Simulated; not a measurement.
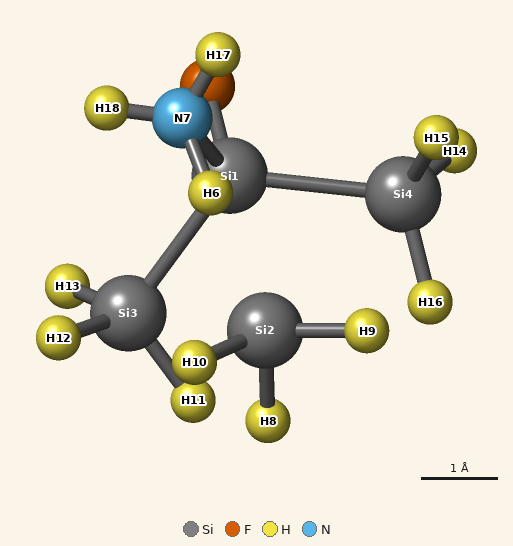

Figure 1. The structure (ball-and-stick view, seen at a tilt; atoms are numbered from 1 in the order of the input).

Single-point calculation of Si₄NH₁₂F

Si₄NH₁₂F, computed with RKS PBE0-D4/def2-TZVPP.

The geometry is a transition state. The reaction was set up to form Si1–N7 and Si2–H6 and to break Si1–Si2 and H6–N7 (atoms counted from 1 in the order of the input); sticks are drawn by distance alone. The geometry comes from this level: PBE0-D4/def2-TZVP.

The program's output
```
Functional definition: PBE0
  name "PBE0"
  cite "Adamo & Barone, J. Chem. Phys. 110, 6158 (1999) doi:10.1063/1.478522"
  cite "Perdew, Burke & Ernzerhof, Phys. Rev. Lett. 77, 3865 (1996) doi:10.1103/PhysRevLett.77.3865"
  parent pbe
  parameter a = 0.25
  parameter kappa = 0.804
  parameter beta = 0.06672455060314922
  exchange = (1 - a)*pbe_x(kappa = kappa, mu = beta*pi^2/3) + a*exact_x
  correlation = pbe_c(beta = beta)
2183 factors; their error is unknown
mean field evaluation 1: about -35892.3586 eV, gradient 5.7e1 eV
mean field evaluation 2: about -35888.0945 eV, gradient 7.4e1 eV
mean field evaluation 4: about -35898.0297 eV, gradient 2.6e0 eV
mean field evaluation 8: about -35898.0514 eV, gradient 1.7e-1 eV
mean field evaluation 16: about -35898.1248 eV, gradient 1.5e-4 eV
mean field -35898.12475881 eV, -1319.2317522635 hartree, gradient 3.8e-5 eV, S^2 0.000000; 0 other end points of the search recorded, 0 dependent functions left out
reference -35898.12480320 eV, -1319.2317538946 hartree; 42, 42 occupied and 356, 356 virtual orbitals, 2183 factors
Total energy: -35898.62451968 eV, -1319.2501181366 hartree
```

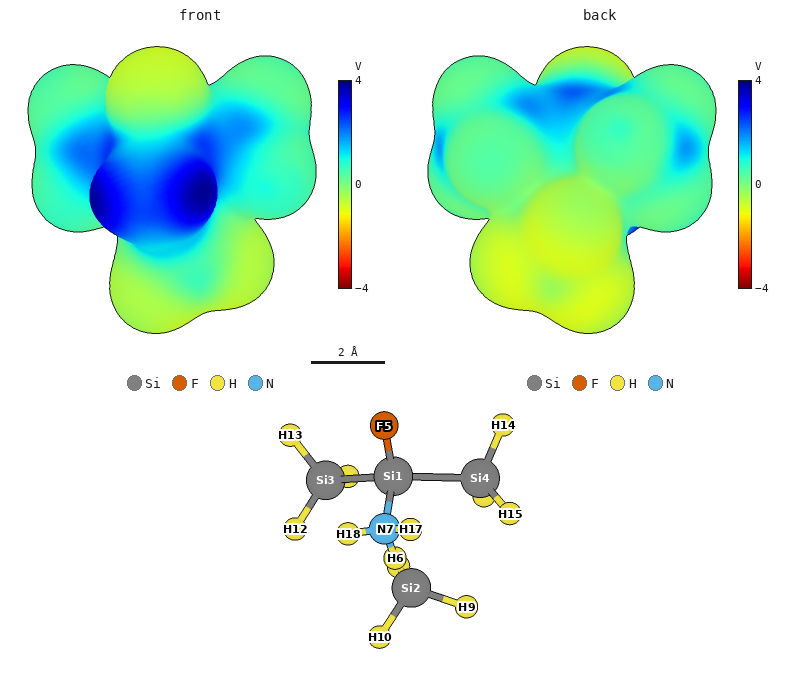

Figure 2. The electrostatic potential painted on the density surface at 0.004 e/bohr³, seen at a tilt and from behind; the colour scale runs from red (negative) to blue (positive). The bare structure is drawn below in the same view.

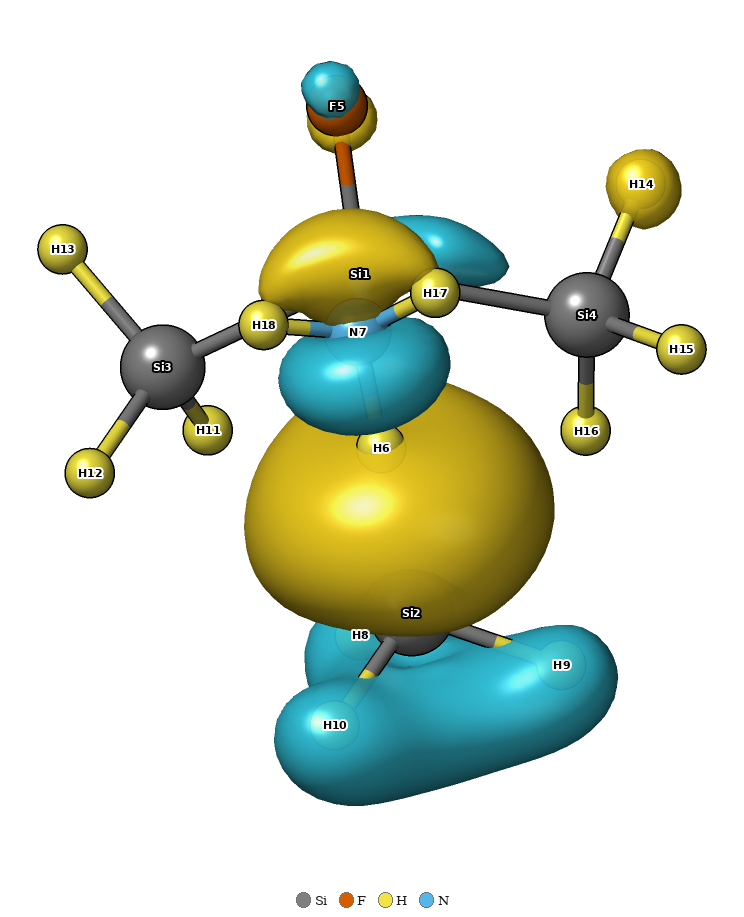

Figure 3. The HOMO at ±0.1 Å⁻³ᐟ² (yellow and cyan are the two phases), seen face on. Its weight (Hirshfeld) is mainly on Si2 (45 %), N7 (10 %) and H6 (10 %). Its energy is −5.66 eV.

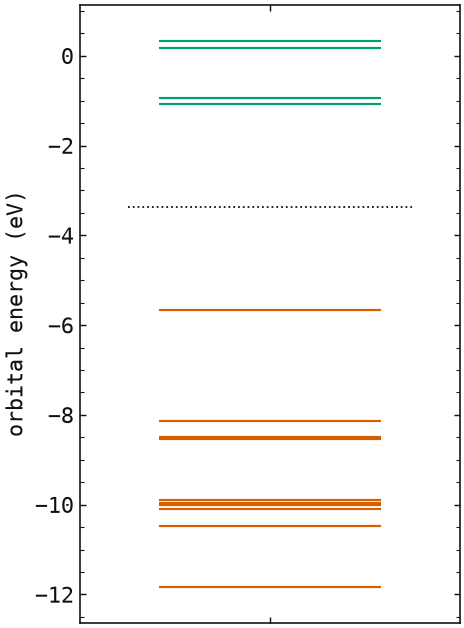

Figure 4. Orbital energies near the frontier; the dotted line parts filled from empty levels, and levels within 0.02 eV of each other stand side by side. Highest filled −5.66 eV, lowest empty −1.08 eV, 4.58 eV apart.

The run was set up as follows.

Input file
```yaml
crystal:
  periodic: [false, false, false]
  atoms:
    - {symbol: Si, position_ang: [-1.145250, -0.268571, 0.309520]}
    - {symbol: Si, position_ang: [1.967593, 0.159214, -0.546633]}
    - {symbol: Si, position_ang: [-1.278795, 1.081195, -1.597419]}
    - {symbol: Si, position_ang: [-0.016277, 0.467933, 2.214496]}
    - {symbol: F, position_ang: [-2.646606, -0.721247, 0.724115]}
    - {symbol: H, position_ang: [0.603622, -1.295931, -0.342573]}
    - {symbol: N, position_ang: [-0.422252, -1.895526, -0.162921]}
    - {symbol: H, position_ang: [1.756741, 1.605286, -0.891257]}
    - {symbol: H, position_ang: [2.989684, 0.202093, 0.552327]}
    - {symbol: H, position_ang: [2.724272, -0.369036, -1.735972]}
    - {symbol: H, position_ang: [-0.739592, 2.424591, -1.280588]}
    - {symbol: H, position_ang: [-0.546689, 0.469871, -2.737612]}
    - {symbol: H, position_ang: [-2.715125, 1.210013, -1.977566]}
    - {symbol: H, position_ang: [-1.011049, 0.849715, 3.258581]}
    - {symbol: H, position_ang: [0.806348, -0.651396, 2.747125]}
    - {symbol: H, position_ang: [0.828118, 1.643195, 1.896573]}
    - {symbol: H, position_ang: [-0.368944, -2.587831, 0.577336]}
    - {symbol: H, position_ang: [-0.785501, -2.323568, -1.007632]}
basis:
  gaussian: {orbitals: def2-TZVPP}
hamiltonian: {xc: pbe0, dispersion: d4}
output: {orbitals: {seedname: orbitals}}
```

Run as:
```bash
dft run in.yaml --threads 4 --pin off --events-out ev --progress --plain --max-ram 66560MiB --backend cuda --devices 0, --max-vram 37GiB
```

Results in brief

- outcome: converged
- total energy: −35898.6245 eV
- mean-field energy: −35898.1248 eV
- dispersion energy: −0.4997 eV
- SCF solution under orbital rotations: stable
- HOMO: −5.66 eV
- LUMO: −1.08 eV
- hardware: 4 CPU threads and a GPU, shared host
- wall time: 4.9 s (CPU time 4.4 s)
- peak memory: 0.9 GiB

Hardware: one NVIDIA H100 GPU, with 4 threads of AMD EPYC 7R13. The machine and GPU were shared, and the program was a development build.
